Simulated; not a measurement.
# Na2MoO4 (Fd-3m): Mo_i (8-fold void), q = 0, part 2 of 2

One charge state (0) of a self-interstitial in Na2MoO4 (Fd-3m), run in a cell of 56 host atoms with 1 Mo put in.

Plane-wave PAW DFT, PBEsol; relaxation and single points of a defect supercell.

So far: The starting structure; Geometry, PBEsol.

## Step 2: Geometry, PBEsol (continued)

Level of this step: plane-wave PAW DFT, PBEsol; relaxation of all atoms of a defect supercell.

Relaxation path (22 of 40):

| step | energy less that of the first step (eV) | largest force component (eV/Å) |
| --- | --- | --- |
| 1 | 0.0000 | 5.0172 |
| 3 | -7.4428 | 1.0075 |
| 5 | -8.2136 | 0.4842 |
| 7 | -8.3185 | 0.1550 |
| 8 | -8.3292 | 0.0515 |
| 10 | -8.3341 | 0.0351 |
| 12 | -8.3375 | 0.0406 |
| 14 | -8.3431 | 0.0888 |
| 16 | -8.3117 | 0.3779 |
| 18 | -8.4011 | 0.2080 |
| 20 | -8.5260 | 0.6563 |
| 21 | -8.6351 | 1.1281 |
| 23 | -9.1769 | 0.8884 |
| 25 | -9.7524 | 1.4591 |
| 27 | -10.4885 | 0.6003 |
| 29 | -11.3844 | 1.1598 |
| 31 | -12.1252 | 1.1988 |
| 33 | -12.6565 | 0.7759 |
| 34 | -12.6747 | 0.9114 |
| 36 | -12.7302 | 0.1160 |
| 38 | -12.7332 | 0.0232 |
| 40 | -12.7340 | 0.0181 |

Relaxation steps 5, 16, 35, 39 were tried and not accepted.

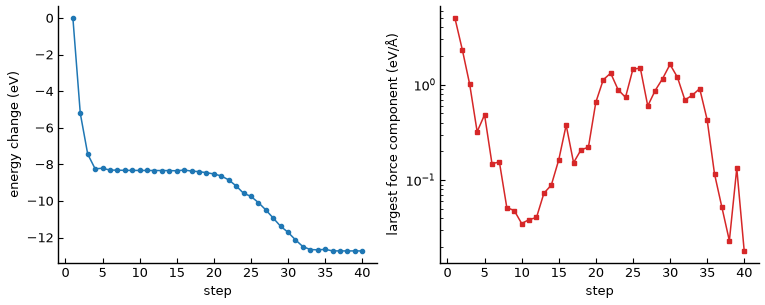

Energy and largest force along the relaxation.

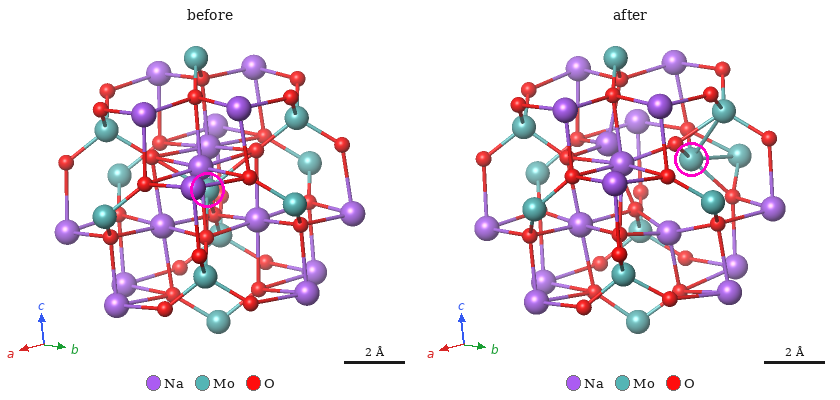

Before and after: the atoms that start within 5 Å of the centre. Mo57, which moves most, is ringed if it is among them.

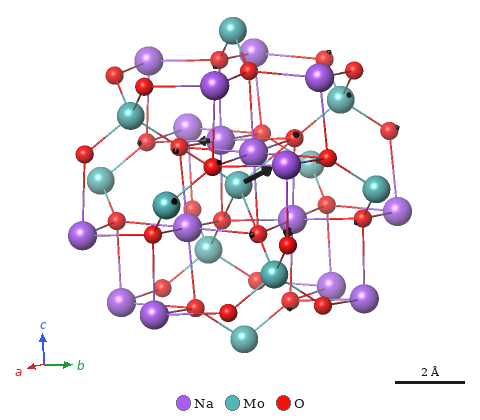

Displacements in the relaxation from the typed sites near the centre, scaled, the mean shift taken out; the longest in the cell stands for 2.52 Å.

The atoms that moved most (Å, from the sites as typed, ahead of the random displacement, the mean shift of all atoms taken out):

| atom | dx | dy | dz | length |
| --- | --- | --- | --- | --- |
| Mo57 | -2.431 | 0.475 | 0.487 | 2.525 |
| Na12 | 0.521 | -0.487 | 0.021 | 0.713 |
| Na15 | 0.508 | 0.027 | -0.476 | 0.697 |
| Mo19 | -0.339 | 0.057 | 0.061 | 0.350 |
| O55 | 0.217 | 0.175 | 0.151 | 0.317 |
| O46 | 0.281 | 0.017 | -0.086 | 0.294 |
| O41 | 0.273 | -0.085 | 0.013 | 0.286 |
| O29 | -0.197 | 0.110 | 0.108 | 0.250 |

The largest force component ends at 0.0181 eV/Å, within the tolerance of 0.02 eV/Å. The energy fell by 12.73 eV, counted from the randomly displaced start.

Neighbours of Mo57 at the end:

| atom | distance (Å) |
| --- | --- |
| O55 | 1.921 |
| O35 | 1.951 |
| O40 | 1.954 |
| Mo19 | 2.523 |
| Mo23 | 2.619 |
| O28 | 2.654 |
| Na15 | 2.852 |
| Na12 | 2.854 |

## Step 3: Levels and charges at this geometry

Defect states can disperse in a cell of this size, so the energy is taken again at a 2×2×2 shifted mesh, on the relaxed structure. This run also reports how far each state near the gap is spread, and the spin density at the nuclei.

The sampling is now a 2×2×2 shifted mesh.

Contents of q0_M2.point/input.yaml:

```yaml
crystal:
  checkpoint: "../q0_M2.relax.run"
  host: checkpoint
basis:
  ecutwfc: 420
  xc_grid: 2
hamiltonian:
  xc: pbesol
kpoints:
  mp_grid: { grid: [2, 2, 2], shift: [0.5, 0.5, 0.5] }
magnetization:
  spin_polarized: true
  initial_magnetization: 2
  spin_locking: { lock_magnetization: hard }
scf:
  occupations: { method: fermi_dirac, width: 0.01 }
  max_iter: 100
output:
  forces: true
  eigenvalues: true
  charged_corrections:
    epsilon: 2.94
    static_epsilon: 6.43
    defect_position: [0.0, 1.0, 0.0]
  eigenstates: { localisation: true }
  populations: true
  efg: {}
  band_densities: [{ bands: [v1, v1] }, { bands: [c1, c1] }]
  write_density: true
  write_potential: true
  volumetric_format: npy
checkpoint:
  read: "../q0_M2.relax.run"
  write: "../q0_M2.point.run"
  compress: false
  write_wavefunctions: false
  write_every: 100000
```

The run is started by

```console
dft run input.yaml --threads 4 --pin off --max-ram 7536MiB --backend cpu --events-out ev --progress --plain --runs-dir out
```

Numbers of over 12 decimals in the logs are rounded to 6 here.

Log:

```text
[...]
crystal.checkpoint: the structure is that of <dir>, a `relax` run, at its step 40: its result, under pbesol at a charge of 0 e; 57 atoms read, 0 with a starting moment; crystal.structure_sha256 for this input is
Mo: output.efg is read without spin–orbit coupling, which moves field gradients at and beside such atoms by some per cent and up to a factor of two; PAW files take it under magnetization.noncollinear and magnetization.spin_orbit
[...]
Crystal: 57 atoms, lattice volume = 750.032 Å³
Basis set: ecut = 420 eV, 14771 PW (Γ), exchange–correlation on 128×128×128 points (8 copies of the dense FFT grid, shifted against one another)
Bands: 289, of which v1, the nominal top of the filled ones, is band 231 counted from 1 (230 counted from 0)
Symmetry: 1 space group operations
[...]
k-points: 4 of 8 (time reversal used)
[...]
Stability of the state it starts from, as read at its close in the collinear treatment: not read negative (Ritz values of 1 − χ₀K, real part plus size of imaginary part, from 1.0 to 1.1, by its mixing steps under no symmetry); [...]
Starting moments: Σ|m| = 2 μB on 57 of 57 sites; this step starts from the density that it was given
[...]
iter 1 solved again at ethr=9.14e-8 eV; its pass at ethr=3.10e-3 eV (dr2=4.22e-4 eV) is discarded
[...]
SCF iter   6: F=-85667.581891 eV  HF=-85667.581891 eV  |F-HF|=1.12e-8  |Δ(HF+E_count)|=   4.33e-8  Δρ=1.55e-6 (↑1.48e-6 ↓1.55e-6)  dr2=7.02e-8  dr2_m=1.59e-9  M=2.000 μB ∫|m|=2.164 μB  ethr=2.16e-11  ⟨swp⟩=5.0  Hψ=11946  notcnv=0
SCF 1 converged in 6 iterations: F = -85667.581891 eV  dr2 = 7.02e-8
[...]
SCF converged after 6 iterations
[...]
Magnetization: 2.0000 μB (232.0000 up, 230.0000 down)
Absolute magnetization: 2.1801 μB (∫|ρ↑−ρ↓|, with the PAW one-centre terms)
[...]
Per-site moments (μB) at R_I (Å): [(0.00056846, 0.902410), (3.403502723738421e-5, 0.964342), (0.000668824, 0.943766), [... 54 left out ...]
Free energy (F): -85667.581891 eV
[...]
Internal energy: -85667.581891 eV  (E = F + TS)
E sigma→0 (E₀):  -85667.581891 eV
Fermi energy:    8.320737 (↑ 8.572928, ↓ 8.010334) eV
[...]
--- Forces (eV/Å), atoms counted from 1 ---
  atom   1  Na     0.00052997     0.00199275     0.00189749
  atom   2  Na     0.00150726     0.00232786     0.00218755
  [... 3 atoms left out ...]
  atom   6  Na    -0.00029966    -0.00067073     0.00053956
  [... 5 atoms left out ...]
  atom  12  Na     0.00105574     0.00299887     0.00694356
  [... 2 atoms left out ...]
  atom  15  Na     0.00209794     0.00397794     0.00152739
  [... 12 atoms left out ...]
  atom  28  O      0.00645479     0.00316119     0.00223925
  [... 12 atoms left out ...]
  atom  41  O      0.00362303     0.00208866    -0.00099099
  [... 4 atoms left out ...]
  atom  46  O      0.00254037    -0.00005945     0.00012507
  [... 5 atoms left out ...]
  atom  52  O     -0.00204161    -0.00337741    -0.00141552
  [... 2 atoms left out ...]
  atom  55  O      0.00539549    -0.01326186    -0.00668408
  [... 1 atom left out ...]
  atom  57  Mo     0.00078686     0.00354869    -0.00157941
  max |Σ_I F_I| component: 7.36e-5 eV/Å
--- PAW observables at the nuclei: V_zz in 10²¹ V/m², potentials from the cell's mean, atoms counted from 1 ---
  atom   1  Na V_zz =    -1.669654   η = 0.7239   by run symmetry: allowed
            electrostatic potential = -979.883694 V   contact ρ = 5876.356905 e/Å³   contact ρ_s (e/Å³): all electrons -0.014024, valence -0.012973
  [... 8 lines on atoms farther from the defect left out ...]
  atom   6  Na V_zz =    +1.047854   η = 0.5475   by run symmetry: allowed
[...]
atom  12  Na V_zz =    -0.886992   η = 0.2755   by run symmetry: allowed
[...]
atom  15  Na V_zz =    -0.867714   η = 0.2617   by run symmetry: allowed
[...]
atom  28  O  V_zz =    +2.630773   η = 0.4991   by run symmetry: allowed
[...]
atom  41  O  V_zz =    +2.096856   η = 0.5325   by run symmetry: allowed
[...]
atom  46  O  V_zz =    +2.091751   η = 0.5617   by run symmetry: allowed
[...]
atom  52  O  V_zz =    +2.137455   η = 0.0674   by run symmetry: allowed
[...]
atom  55  O  V_zz =    -3.469218   η = 0.2268   by run symmetry: allowed
[...]
atom  57  Mo V_zz =   -21.251269   η = 0.2745   by run symmetry: allowed
[...]
--- Band table (eV; the first three rows and the last of 8) ---
[...]
[... further k-points left out ...]
--- Löwdin populations: 57 sites ---
  site symbol       q [e]    m [muB]
     0     Na      8.2723     0.0011
     1     Na      8.2552     0.0001
  [... 3 atoms left out ...]
     5     Na      8.2612     0.0008
  [... 5 atoms left out ...]
    11     Na      8.2765     0.0259
  [... 2 atoms left out ...]
    14     Na      8.2758     0.0251
  [... 12 atoms left out ...]
    27      O      6.7390     0.0101
  [... 12 atoms left out ...]
    40      O      6.7157     0.0014
  [... 4 atoms left out ...]
    45      O      6.7155     0.0014
  [... 5 atoms left out ...]
    51      O      6.7259     0.0011
  [... 2 atoms left out ...]
    54      O      6.6586     0.0403
  [... 1 atom left out ...]
    56     Mo     13.3628     1.4960
  spilling = 0.004671 (of n_electrons = 462.000000)
--- Band densities, each state counted as filled ---
  window                                       electrons  max residual (eV)  cut levels
  bands: [v1, v1]                    1.000000 + 1.000000             2.0e-5           0
  bands: [c1, c1]                    1.000000 + 1.000000             2.4e-5           0
```

Run time: 2.2 min. Hardware: 4 threads of Arm Neoverse V1, shared host; peak memory 4.3 GiB.

The column dr2 measures how far the density is from self-consistency, as an energy; F and HF (Harris–Foulkes) agree once it is small.

Under PBEsol at a 2×2×2 shifted mesh the largest force component on this structure is 0.02 eV/Å.

From eigenstates.tsv, first k-point; energies on the run's zero. The participation number counts the atoms that a state is spread over, of 57; bands count from 0.

| spin | band | energy (eV) | occupation | participation | largest share on | share |
| --- | --- | --- | --- | --- | --- | --- |
| down | 224 | 4.624 | 1.00 | 15.4 | O49 | 0.17 |
| down | 225 | 4.677 | 1.00 | 7.4 | O43 | 0.23 |
| down | 226 | 4.992 | 1.00 | 3.9 | O27 | 0.48 |
| down | 227 | 5.122 | 1.00 | 2.6 | O27 | 0.60 |
| down | 228 | 7.103 | 1.00 | 4.1 | Mo19 | 0.38 |
| down | 229 | 7.460 | 1.00 | 5.0 | Mo57 | 0.34 |
| down | 230 | 8.563 | 0.00 | 5.0 | Mo57 | 0.41 |
| down | 231 | 8.843 | 0.00 | 8.4 | Mo57 | 0.30 |
| down | 232 | 9.110 | 0.00 | 14.3 | Mo22 | 0.14 |
| down | 233 | 9.124 | 0.00 | 17.4 | Mo24 | 0.14 |
| down | 234 | 9.152 | 0.00 | 16.0 | Mo22 | 0.12 |
| up | 226 | 4.976 | 1.00 | 4.1 | O27 | 0.47 |
| up | 227 | 5.112 | 1.00 | 2.6 | O27 | 0.60 |
| up | 228 | 6.796 | 1.00 | 4.2 | Mo57 | 0.36 |
| up | 229 | 7.165 | 1.00 | 5.0 | Mo57 | 0.37 |
| up | 230 | 7.496 | 1.00 | 2.7 | Mo57 | 0.60 |
| up | 231 | 8.080 | 1.00 | 5.1 | Mo57 | 0.40 |
| up | 232 | 9.075 | 0.00 | 17.1 | Mo19 | 0.14 |
| up | 233 | 9.099 | 0.00 | 14.3 | Mo24 | 0.15 |
| up | 234 | 9.125 | 0.00 | 16.2 | Mo22 | 0.12 |
| up | 235 | 9.166 | 0.00 | 18.6 | Mo21 | 0.12 |
| up | 236 | 9.172 | 0.00 | 15.2 | Mo24 | 0.14 |

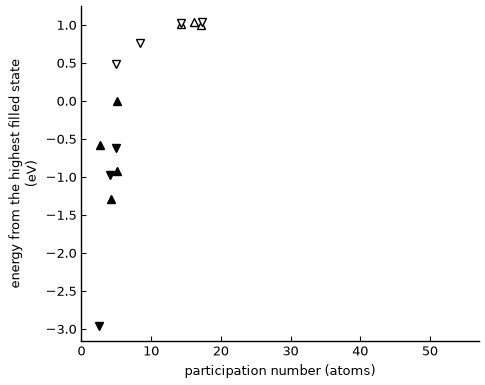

States next to the filling edge at the first k-point: energy against spread. Filled marks are occupied, open marks empty; triangles up and down are the spins.

Under PBEsol at the first k-point of a 2×2×2 shifted mesh, the highest filled state is spin up, spread over 5 of 57 atoms, and the lowest empty one, 0.48 eV above it, is spin down, spread over 5 of 57 atoms.

Valence electrons by atom (Löwdin), nearest atoms first, with the excess over far atoms of the same element, which can also hold differences between inequivalent host sites (the log counts sites from 0):

| atom | distance from the centre (Å) | electrons | excess |
| --- | --- | --- | --- |
| Na1 | 1.94 | 8.272 | 0.014 |
| O28 | 2.05 | 6.739 | 0.037 |
| Na15 | 2.08 | 8.276 | 0.017 |
| Na12 | 2.09 | 8.277 | 0.018 |
| Na6 | 2.10 | 8.261 | 0.003 |
| O55 | 2.25 | 6.659 | -0.043 |
| O41 | 2.28 | 6.716 | 0.014 |
| O46 | 2.28 | 6.716 | 0.013 |

The largest moments in the atoms' spheres: Mo57 0.68, O35 0.05, O40 0.05, O55 0.03, O47 0.02, O43 0.02 μB.

Contact couplings A = (2/3) μ0 ge μB gN μN ρs / (2S h), for each element's most abundant magnetic isotope:

| atom | isotope | distance from the centre (Å) | contact spin density (e/Å³) | A (MHz) |
| --- | --- | --- | --- | --- |
| Mo57 | 95Mo | 2.52 | 4.08 | -88.5 |
| Na12 | 23Na | 2.09 | 0.500 | 43.8 |
| Na15 | 23Na | 2.08 | 0.494 | 43.3 |
| O28 | 17O | 2.05 | 0.483 | -21.7 |
| Mo19 | 95Mo | 4.21 | 0.458 | -9.9 |
| O40 | 17O | 3.88 | 0.189 | -8.5 |
| O35 | 17O | 3.86 | 0.188 | -8.4 |
| Mo23 | 95Mo | 4.14 | -0.232 | 5.0 |
| Mo24 | 95Mo | 3.86 | 0.170 | -3.7 |
| O52 | 17O | 3.67 | 0.0589 | -2.6 |

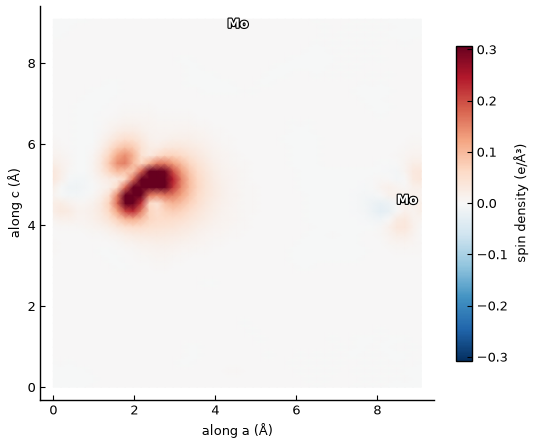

Spin density in the ac plane at fractional y = 0.000, through the centre, with atoms of Mo within 0.45 Å of it.

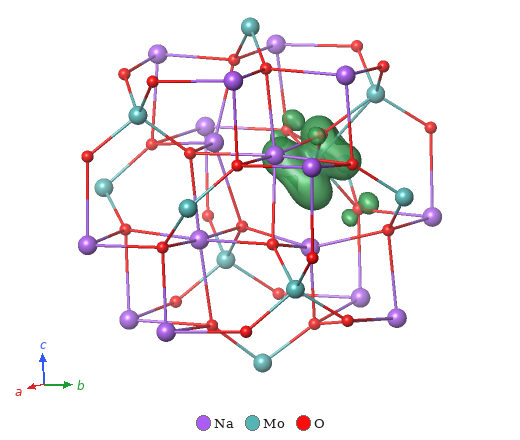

Surface of spin density = 0.089 e/Å³, which holds about 50 % of the integral of its size. Atoms within 5.5 Å of the centre are drawn.

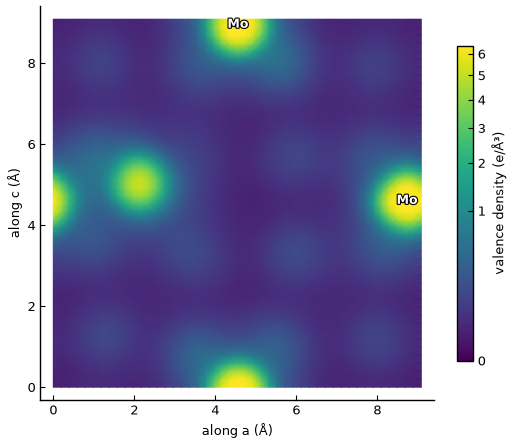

Valence density in the ac plane at fractional y = 0.000, through the centre, with atoms of Mo within 0.45 Å of it. It is the smooth field of the valence electrons, not physical close to the nuclei. The colour scale is stretched toward low values.

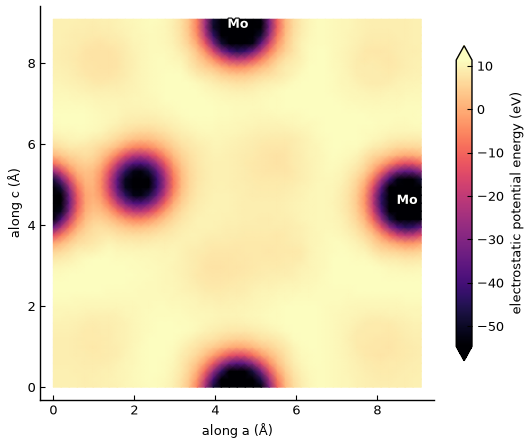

Electrostatic potential energy in the ac plane at fractional y = 0.000, through the centre, with atoms of Mo within 0.45 Å of it. With pseudopotentials it is smooth inside the atoms' cores, unlike the true potential.

## Step 4: Results

```
charge                                                                 : 0
total moment                                                           : 2.00 μB, locked in the input
energy over the lowest state of this charge, uncorrected               : 0.13 eV
energy gained in the first finished relaxation of this state as set up : 12.73 eV, from the start as set up
largest displacement from the places given at the start                : 2.52 Å
neighbours of Mo57                                                     : O 1.92, O 1.95, O 1.95, Mo 2.52, Mo 2.62, O 2.65 Å
highest filled state at the first k-point                              : spin up, spread over 5 of 57 atoms
lowest empty state at the first k-point                                : 0.48 eV above it, spin down, spread over 5 of 57 atoms
largest contact hyperfine coupling                                     : -89 MHz (95Mo, Mo57)
```

**Reading.** At charge 0 the cell relaxes by 12.73 eV from its start (a figure that depends in part on that start) in its first finished relaxation; after the last one (PBEsol) atoms stand up to 2.52 Å from the places given at the start; at the first k-point the highest filled state is spread over 5 of 57 atoms and the lowest empty one lies 0.48 eV above it. Another run of this charge, with another spin or start, lies 0.13 eV lower under PBEsol at a 2×2×2 shifted mesh, a margin that sampling or further relaxation can turn. The energy fell by 12.734 eV from the randomly displaced start; against the sites as typed, Mo57 ends farthest off, by 2.52 Å, once the mean shift is taken out. Mo57 ends 2.52 Å from where it was put, so the defect's name tells the start alone. What this leaves open: PBEsol makes the gap too small and tends to spread out bound carriers.

[Logs are printed without paths, hosts, clocks, repeated set-up lines and the standing remarks that a program may print on its own settings, such as how far it seeks lower states.]

[Hosts, paths, dates, database ids (printed as entryN), source tags and the programs' standing remarks are cut or masked in the printed files.]

[A defect's name tells the site on which it was built; relaxed atoms can leave that site.]

[For some hosts the program warned that the k-mesh of the response run may be too coarse for force constants and the static dielectric constant; such warnings are not shown here.]
